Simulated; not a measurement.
# Single-point calculation, with input and output: Hf3GeW

- system: Hf3GeW (P-6m2, 5 atoms in the cell)
- method: DFT, PBE, plane waves, PAW, no spin polarisation

The structure was made by a generator, so it may or may not be a known phase. Figures and captions count atoms from 1; the log counts them from 0 in places.

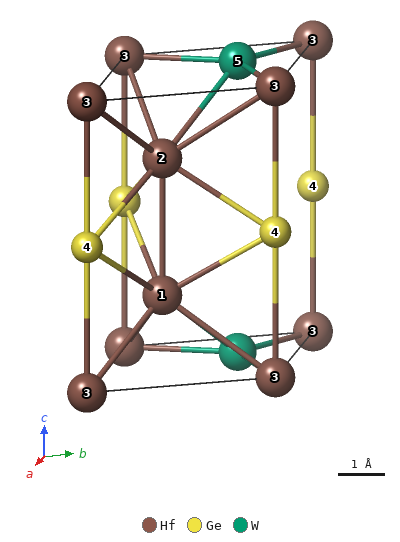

Figure 1. The structure as given in the input (ball-and-stick view of the cell of the calculation, seen slightly off an axis; atoms are numbered from 1 in the order of the input). Near neighbours in the crystal (not all of them lie inside the picture): Hf has 3 Ge at 2.98 Å, 4 Hf at 3.09 to 3.11 Å and 3 W at 3.09 Å; Hf has 2 Ge at 3.31 Å, 6 Hf at 3.09 Å and 3 W at 2.54 Å; Ge has 8 Hf at 2.98 to 3.31 Å; W has 9 Hf at 2.54 to 3.09 Å.

## The input
```yaml
crystal:
  lattice:
    - [4.4036089535, 0.0, 0.0]
    - [-2.2018044768, 3.813637222, 0.0]
    - [0.0, 0.0, 6.6142558546]
  atoms:
    - { symbol: Hf, position: [0.6666666667, 0.3333333333, 0.2649725738] }
    - { symbol: Hf, position: [0.6666666667, 0.3333333333, 0.7350274262] }
    - { symbol: Hf, position: [0.0, 0.0, 0.0] }
    - { symbol: Ge, position: [0.0, 0.0, 0.5] }
    - { symbol: W, position: [0.3333333333, 0.6666666667, 0.0] }
basis:
  ecutwfc: 420
  xc_grid: 4
kpoints:
  mp_grid: { grid: [12, 12, 6] }
hamiltonian:
  xc: pbe
  pseudopotentials: { kind: paw, source: dft }
scf:
  occupations: { method: gaussian, width: 0.1 }
output:
  forces: true
  eigenvalues: true
  stress: true
```

Machine: 1 thread of Arm Neoverse N1, 54 GiB of memory available, shared host.

Command:
```bash
dft run input.yaml --threads 1 --pin off --max-ram 2560MiB --backend cpu --events-out ev --progress --plain --runs-dir out
```

## Log
```
Warning: basis.ecutwfc = 420 eV is below the records' recommended 820 eV, and the density's cutoff is lower with it unless basis.ecutrho_ratio is high enough to keep the records' density cutoff: compare with a run at a higher cutoff
Engine: dft, aarch64-unknown-linux-gnu
Pseudopotentials: kind: paw
Pseudopotential: Hf, paw, valence charge 26, recommended cutoff 520 eV (normal), Hf.paw
Pseudopotential: Ge, paw, valence charge 14, recommended cutoff 820 eV (normal), Ge.paw
Pseudopotential: W, paw, valence charge 28, recommended cutoff 760 eV (normal), W.paw
Functional definition: PBE
  parameter kappa = 0.804
  parameter beta = 0.06672455060314922
  exchange = pbe_x(kappa = kappa, mu = beta*pi^2/3)
  correlation = pbe_c(beta = beta)
Crystal: 5 atoms, lattice volume = 111.078 Å³
Basis set: ecut = 420 eV, 2225 PW (Γ), exchange–correlation on 120×120×180 points (64 copies of the dense FFT grid, shifted against one another)
Bands: 72, of which v1, the nominal top of the filled ones, is band 60 counted from 1 (59 counted from 0)
Symmetry: 12 space group operations
Space group: P-6m2 (ITA 187), of the structure as read, at distance tolerance 4.8e-5 Å
k-points: 76 of 864 (time reversal used)
Non-local potential: Hf, projectors of the file, l = 0: 3, l = 1: 3, l = 2: 2, l = 3: 3
Non-local potential: Ge, projectors of the file, l = 0: 2, l = 1: 2, l = 2: 2, l = 3: 2
Non-local potential: W, projectors of the file, l = 0: 3, l = 1: 3, l = 2: 2, l = 3: 3
PAW form: soft (Blöchl's): semilocal exchange-correlation on the pseudo side does not see the compensation charge
PAW one-centre angular grid: Hf, 590 points (default); XC on 96 Gauss nodes
PAW one-centre angular grid: Ge, 590 points (default); XC on 64 Gauss nodes
PAW one-centre angular grid: W, 590 points (default); XC on 64 Gauss nodes
Initial density: superposition of atomic densities (chi_scale 0.1, normalization cell, long waves kept (reshape's long-wave potential 0.02 eV rms))
Initial wavefunctions: pseudopotential atomic-orbital guess
Functional: x = pbe(κ = 0.804, μ = 0.2195149727645171), c = pbe(β = 0.06672455060314922)
SCF iter   1: F=—  HF=-69381.869685 eV  |F-HF|=—  |Δ(HF+E_count)|=         —  Δρ=1.53e-1  dr2=5.51e1  ethr=3.10e-3  ⟨swp⟩=5.8  Hψ=20431  notcnv=0
preconditioner: auto → LDOS  [metal: Δε(μ)=0.035 eV  Ē_g=19.510 eV  σ=0.100 eV  W_gap=0.20  n_scr=34 (ndim 8)  ℏωp=37.3 eV  f_vac=0.027  D(μ)=1.18/eV (n_scr^D=2)  β→1.0]
SCF iter   2: F=—  HF=-69420.894673 eV  |F-HF|=—  |Δ(HF+E_count)|=    3.90e1  Δρ=3.04e-1  dr2=2.28e2  ethr=3.10e-3  ⟨swp⟩=5.8  Hψ=18327  notcnv=0  defer=354  recentre
SCF iter   3: F=—  HF=-69369.125425 eV  |F-HF|=—  |Δ(HF+E_count)|=    5.18e1  Δρ=3.50e-2  dr2=1.45e0  ethr=3.10e-3  ⟨swp⟩=5.0  Hψ=16312  notcnv=0  defer=392
SCF iter   4: F=—  HF=-69368.848185 eV  |F-HF|=—  |Δ(HF+E_count)|=   2.77e-1  Δρ=1.63e-2  dr2=3.83e-1  ethr=1.21e-3  ⟨swp⟩=2.4  Hψ=11136  notcnv=0  defer=418
SCF iter   5: F=—  HF=-69368.857598 eV  |F-HF|=—  |Δ(HF+E_count)|=   9.41e-3  Δρ=1.40e-2  dr2=4.64e-1  ethr=3.19e-4  ⟨swp⟩=2.1  Hψ=11371  notcnv=0  defer=419
SCF iter   6: F=—  HF=-69368.784523 eV  |F-HF|=—  |Δ(HF+E_count)|=   7.31e-2  Δρ=5.85e-3  dr2=1.07e-1  ethr=3.19e-4  ⟨swp⟩=2.0  Hψ=7623  notcnv=0  defer=419
SCF iter   7: F=—  HF=-69368.772312 eV  |F-HF|=—  |Δ(HF+E_count)|=   1.22e-2  Δρ=1.57e-3  dr2=5.17e-3  ethr=8.96e-5  ⟨swp⟩=2.0  Hψ=5665  notcnv=0  defer=419
SCF iter   8: F=—  HF=-69368.771508 eV  |F-HF|=—  |Δ(HF+E_count)|=   8.04e-4  Δρ=4.35e-4  dr2=1.86e-4  ethr=4.31e-6  ⟨swp⟩=2.0  Hψ=7880  notcnv=0  defer=419
SCF iter   9: F=—  HF=-69368.771485 eV  |F-HF|=—  |Δ(HF+E_count)|=   2.30e-5  Δρ=1.51e-4  dr2=6.73e-5  ethr=1.55e-7  ⟨swp⟩=2.6  Hψ=9520  notcnv=0  defer=419
SCF iter  10: F=—  HF=-69368.771402 eV  |F-HF|=—  |Δ(HF+E_count)|=   8.36e-5  Δρ=3.30e-5  dr2=1.61e-6  ethr=5.61e-8  ⟨swp⟩=2.0  Hψ=6149  notcnv=0  defer=419
SCF iter  11: F=-69368.771401 eV  HF=-69368.771401 eV  |F-HF|=2.58e-8  |Δ(HF+E_count)|=   2.76e-7  Δρ=1.12e-5  dr2=7.87e-8  ethr=8.33e-11  ⟨swp⟩=13.4  Hψ=36903  notcnv=0
SCF 1 converged in 11 iterations: F = -69368.771401 eV  dr2 = 7.87e-8
  greatest PAW one-centre occupation: 1.027 electrons in one spin orbital (limit 2), on the W atom at site 4 (counted from 0), in its partial waves of l = 0
```

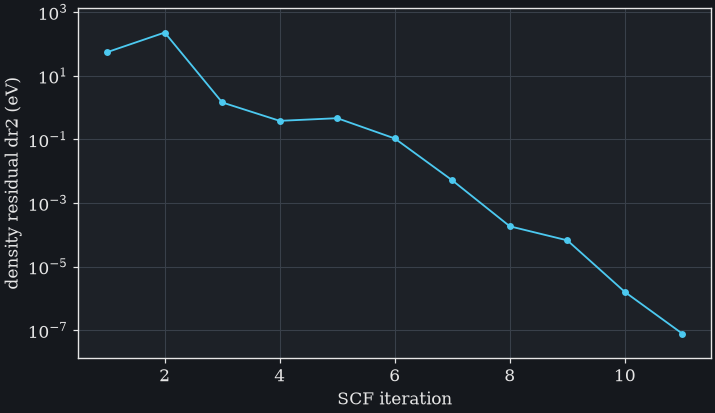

Figure 2. Convergence of the self-consistent field: density residual dr2 against the SCF iteration. The residual comes down, with one marked jump up, by a factor of about 4, at step 2.

```
SCF converged after 11 iterations
Free energy (F): -69368.771401 eV
Harris-Foulkes:  -69368.771401 eV  (|F-HF|=2.58e-8)
Internal energy: -69368.758181 eV  (E = F + TS)
E sigma→0 (E₀):  -69368.764791 eV
Entropy (-TS):   -0.013220 eV (-2.644 meV/atom)
Fermi energy:    16.484566 eV
--- Per-component energies (eV) ---
  E_band       = -534.499567
  E_kinetic    = 2590.870321
  E_local      = -41083.113186  (includes V_loc(G=0)·N_el)
  E_nonlocal   = 7825.748711
  E_hartree    = 14637.954424
  E_xc         = -2155.373439
  E_vxc        = -1237.833386  (∫ρ·V_xc dr)
  E_paw        = -30958.001246  (= ΣΔE_a)
  E_vpaw       = 2093.924702  (= ΣTr[D̂ρ^β])
  E_aug_tail   = 0.002572  (compensation charges beyond the density's cutoff)
  E_ewald      = -20226.846339
  E_smearing   = -0.013220  (= −TS)
  E_closure    = 0.000000  (closes the sum)
  Σ components = -69368.771401   (vs F -69368.771401, Δ=0.00e0)
--- Forces (eV/Å), atoms counted from 1 ---
  atom   1  Hf    -0.00000000    -0.00000000     0.01122013
  atom   2  Hf    -0.00000000    -0.00000000    -0.01122013
  atom   3  Hf     0.00000000     0.00000000    -0.00000000
  atom   4  Ge    -0.00000000     0.00000000     0.00000000
  atom   5  W     -0.00000000     0.00000000     0.00000000
  max |Σ_I F_I| component: 1.19e-16 eV/Å
--- Stress (GPa, compression-positive) ---
       -1.315697      -0.000000      -0.000000
       -0.000000      -1.315697      -0.000000
       -0.000000      -0.000000      -0.419573
  P = ⅓ Tr σ = -1.0170 GPa (-10.170 kbar)
--- Band table (eV; the first three rows and the last of 76) ---
  k-point 0: bands = ["-57.0608", "-45.7550", "-45.7395", "-44.6159", "-21.3020", "-21.3020", "-21.1335", "-14.4304", "-14.4304", "-14.4040", "-14.3716", "-14.3716", "-14.0984", "-13.3949", "-13.3949", "-13.2649", "-12.5116", "-12.4174", "-12.4174", "-12.2736", "-12.2736", "-12.2220", "-12.1752", "-9.7578", "-9.7514", "-9.7514", "-9.7116", "-9.7116", "4.1988", "4.2035", "4.2090", "4.2099", "4.2631", "4.2631", "4.2685", "4.2685", "4.2878", "4.2878", "4.2882", "4.3123", "4.3123", "4.3248", "5.3158", "5.3316", "5.3706", "5.3706", "5.3853", "5.3853", "5.3880", "7.5259", "10.9696", "12.8203", "14.4149", "14.4149", "14.4603", "14.4603", "14.6370", "15.4413", "15.4413", "17.2499", "17.8259", "17.8259", "17.8802", "17.8802", "18.3888", "18.3888", "19.5867", "20.3354", "20.3354", "20.6752", "21.6236", "22.1238"]
  k-point 1: bands = ["-57.0586", "-45.7540", "-45.7399", "-44.6156", "-21.3018", "-21.3018", "-21.1332", "-14.4266", "-14.4266", "-14.3906", "-14.3756", "-14.3756", "-14.1109", "-13.3939", "-13.3939", "-13.2666", "-12.4608", "-12.2154", "-12.1905", "-12.1905", "-12.1555", "-12.1189", "-12.1189", "-9.7090", "-9.6866", "-9.6866", "-9.6526", "-9.6526", "4.1991", "4.2032", "4.2091", "4.2098", "4.2629", "4.2629", "4.2688", "4.2688", "4.2892", "4.2892", "4.2899", "4.3110", "4.3110", "4.3227", "5.3159", "5.3316", "5.3707", "5.3707", "5.3854", "5.3854", "5.3879", "7.6097", "10.6717", "12.9311", "14.2273", "14.2273", "14.5892", "14.5892", "14.9762", "15.6717", "15.6717", "17.2833", "17.5174", "17.5174", "17.8462", "17.8462", "18.4896", "18.4896", "19.2040", "20.3569", "20.3569", "20.4293", "21.4842", "21.9035"]
  k-point 2: bands = ["-57.0583", "-45.7524", "-45.7415", "-44.6155", "-21.3018", "-21.3018", "-21.1333", "-14.4162", "-14.4162", "-14.3863", "-14.3863", "-14.3594", "-14.1407", "-13.3935", "-13.3935", "-13.2703", "-12.2710", "-12.2161", "-12.2037", "-12.2037", "-12.1516", "-12.1516", "-12.1441", "-9.6945", "-9.6784", "-9.6784", "-9.6430", "-9.6430", "4.2000", "4.2024", "4.2093", "4.2098", "4.2626", "4.2626", "4.2692", "4.2692", "4.2926", "4.2926", "4.2941", "4.3074", "4.3074", "4.3177", "5.3159", "5.3317", "5.3706", "5.3706", "5.3854", "5.3854", "5.3878", "7.8103", "10.1370", "13.1173", "14.0419", "14.0419", "14.7227", "14.7227", "15.6980", "16.1587", "16.1587", "17.0555", "17.0555", "17.3795", "17.7169", "17.7169", "18.3230", "18.4523", "18.4523", "20.2829", "20.4401", "20.4401", "21.2484", "21.7785"]
  k-point 75: bands = ["-57.0583", "-45.7514", "-45.7415", "-44.6210", "-21.3303", "-21.2486", "-21.1314", "-14.4469", "-14.4394", "-14.4044", "-14.3849", "-14.3236", "-14.1931", "-13.4725", "-13.3199", "-13.2583", "-12.2934", "-12.2917", "-12.2552", "-12.2408", "-12.2002", "-12.1948", "-12.0665", "-9.7417", "-9.7377", "-9.6893", "-9.6325", "-9.6294", "4.2040", "4.2048", "4.2056", "4.2059", "4.2630", "4.2649", "4.2667", "4.2673", "4.2938", "4.2942", "4.2982", "4.3034", "4.3038", "4.3162", "5.3080", "5.3329", "5.3756", "5.3766", "5.3834", "5.3839", "5.3876", "8.8399", "12.4994", "12.7119", "13.0838", "13.5169", "14.0898", "15.3264", "15.3986", "15.4992", "15.8630", "16.1605", "16.2230", "16.9532", "17.1048", "17.6957", "18.1722", "18.3949", "18.7208", "20.2688", "20.3639", "20.6742", "21.4284", "21.5457"]
```

## Key numbers

| quantity | value |
| --- | --- |
| outcome | converged |
| space group (tolerance 0.01 Å) | P-6m2 (187) |
| electrons treated | 120 |
| free energy | −69368.7714 eV |
| Fermi energy | 16.485 eV |
| gap on the k-point mesh | none (metallic) |
| pressure | −1.02 GPa |
| largest force (length of the vector) | 0.011 eV/Å |
| wall time | 3.3 min |
| peak memory | 0.72 GiB |

## Remarks

Settings chosen away from the usual ones: hamiltonian.pseudopotentials set to {"kind": "paw", "source": "dft"}; basis.xc_grid set to 4. These settings are looser than, or depart from, a standard set-up, so the numbers are not reference values for this system. The program warns: the cutoff is below the recommended one. Spin–orbit coupling is left out, which matters for Hf and W.
